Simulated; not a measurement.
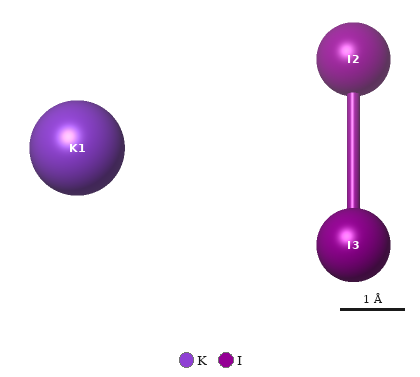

Fig. 1: The structure as given in the input (ball-and-stick view, seen at a tilt; atoms are numbered from 1 in the order of the input). Sticks mark near contacts. Bond lengths as drawn: I–I 3.04 Å.

# Single-point calculation of KI2

System: KI2, multiplicity 4.
Method: UKS PBE0-D4/def2-TZVP.

The geometry comes from this level: r2SCAN-D4/def2-TZVP.

The input:
```yaml
crystal:
  periodic: [false, false, false]
  atoms:
    - {symbol: K, position_ang: [2.300034, -1.743192, -0.156620]}
    - {symbol: I, position_ang: [-0.865307, 1.115025, 1.550034]}
    - {symbol: I, position_ang: [-1.434736, 0.628167, -1.393425]}
basis:
  gaussian: {orbitals: def2-TZVP, initial_orbitals: start.molden}
magnetization: {spin_polarized: true, initial_magnetization: 3}
hamiltonian: {xc: pbe0, dispersion: d4}
scf: {omitted_lower_state_checks: [starts]}
output: {orbitals: {seedname: orbitals}}
```

Machine: 4 threads of Arm Neoverse V2, 23 GiB of memory available, shared host.

Launched with:
```bash
dft run in.yaml --threads 4 --pin off --events-out ev --progress --plain --max-ram 3916MiB
```

Output:
```
Functional definition: PBE0
  name "PBE0"
  cite "Adamo & Barone, J. Chem. Phys. 110, 6158 (1999) doi:10.1063/1.478522"
  cite "Perdew, Burke & Ernzerhof, Phys. Rev. Lett. 77, 3865 (1996) doi:10.1103/PhysRevLett.77.3865"
  parent pbe
  parameter a = 0.25
  parameter kappa = 0.804
  parameter beta = 0.06672455060314922
  exchange = (1 - a)*pbe_x(kappa = kappa, mu = beta*pi^2/3) + a*exact_x
  correlation = pbe_c(beta = beta)
these checks for a lower state are left out or cut short: starts
1284 factors; integrals over basis functions are off by at most 2.4e-4 eV
mean field evaluation 1: about -32521.3123 eV, gradient 2.6e1 eV
mean field evaluation 2: about -32521.6912 eV, gradient 5.6e-1 eV
mean field evaluation 4: about -32521.7241 eV, gradient 4.6e-3 eV
mean field evaluation 8: about -32521.7241 eV, gradient 8.0e-5 eV
mean field -32521.72409359 eV, -1195.1513164230 hartree, gradient 4.7e-6 eV, S^2 3.757156; 0 other end points of the search recorded, 0 dependent functions left out
reference -32521.72413515 eV, -1195.1513179504 hartree; 36, 33 occupied and 97, 100 virtual orbitals, 1284 factors
Total energy: -32521.89153246 eV, -1195.1574696880 hartree
Checks for a lower state left out: starts
```

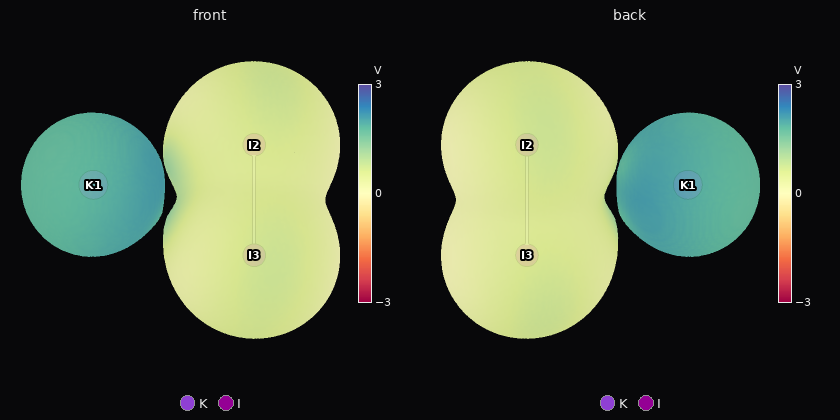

Fig. 2: The electrostatic potential painted on the density surface at 0.002 e/bohr³, seen at a tilt and from behind; red is negative and blue positive.

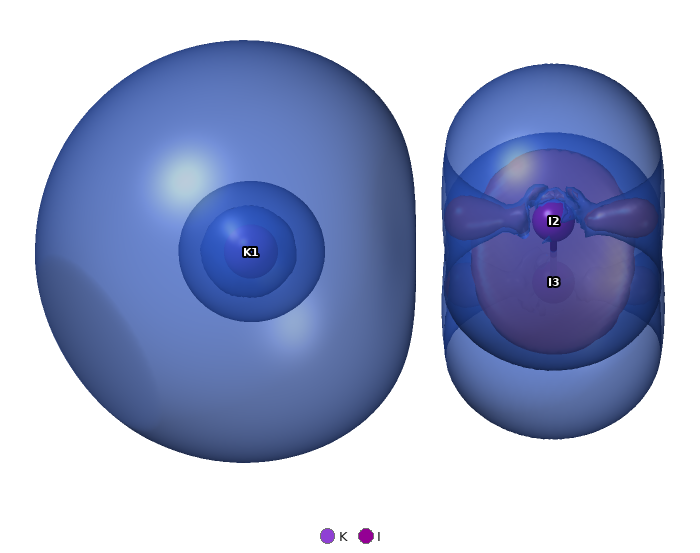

Fig. 3: Isosurfaces of the spin density (α minus β) at +0.003 (blue) and −0.003 e/Å³ (red), seen from the side. The unpaired spin (3 electrons) lies mostly on I2 (about 1.1), I3 (about 1.1) and K1 (about 0.9), in electrons by Hirshfeld's partition.

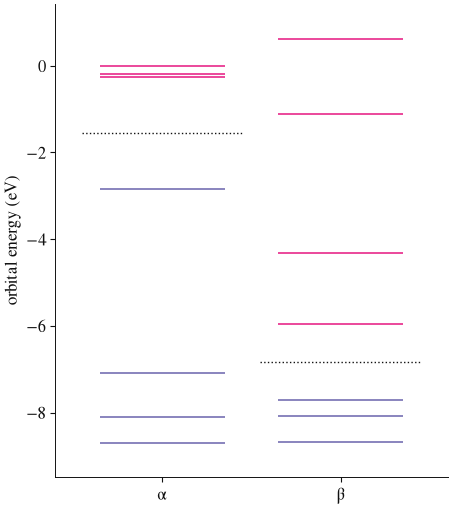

Fig. 4: Orbital energies near the frontier for α and β spins; the dotted line parts filled from empty levels, and levels within 0.02 eV of each other stand side by side. α: highest filled −2.84 eV, lowest empty −0.27 eV, 2.57 eV apart; β: highest filled −7.70 eV, lowest empty −5.97 eV, 1.73 eV apart.

Key numbers:

| quantity | value |
| --- | --- |
| outcome | converged |
| total energy | −32521.8915 eV |
| mean-field energy | −32521.7241 eV |
| dispersion energy | −0.1674 eV |
| ⟨S²⟩ | 3.757 |
| SCF solution under orbital rotations | stable |
| HOMO (either spin) | −2.84 eV |
| LUMO (either spin) | −5.97 eV |
| wall time | 6 s (CPU time 23 s) |
| peak memory | 0.48 GiB |
